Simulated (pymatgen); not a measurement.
# K₂ZnC₄N₄: powder lines when the lattice is scaled

K₂ZnC₄N₄ in the cubic space group Fd3̄m; a = 12.540 Å. Kinematic patterns for Mo Kα radiation (0.7107 Å), computed for this cell and for copies with all axes scaled by −2.0 % and +1.0 %.

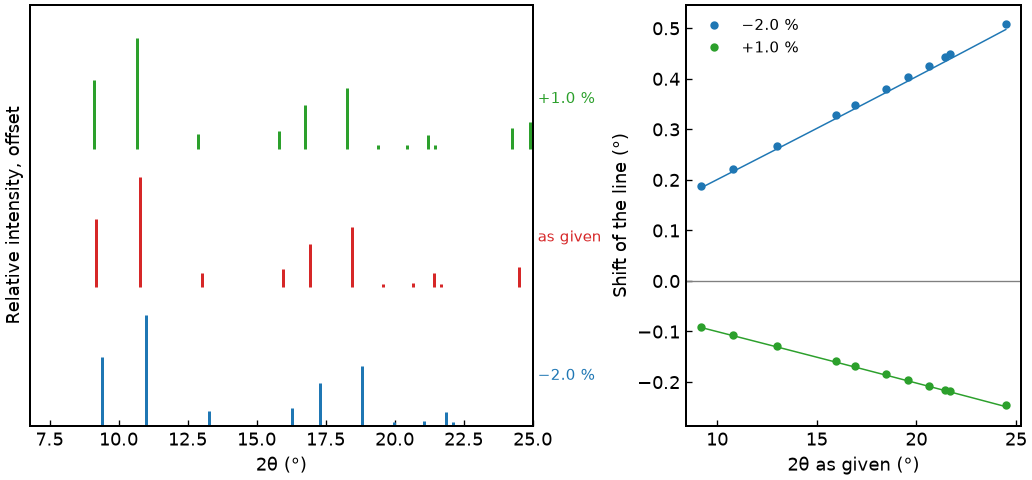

When every axis shrinks by 2.0 %, (220) at 9.20° moves by 0.19° and (642) at 24.49° by 0.51°. Differentiating Bragg's law gives Δ(2θ) = −2 tan θ · Δd/d (the curves on the right), so the same strain shifts lines at high angles most. That's why lattice constants are best taken from them.

What the underlying runs cost (pymatgen, X-ray powder pattern, K2ZnC4N4): 2 runs, 1.5 s each, on 1 thread of Arm Neoverse V1, shared host.
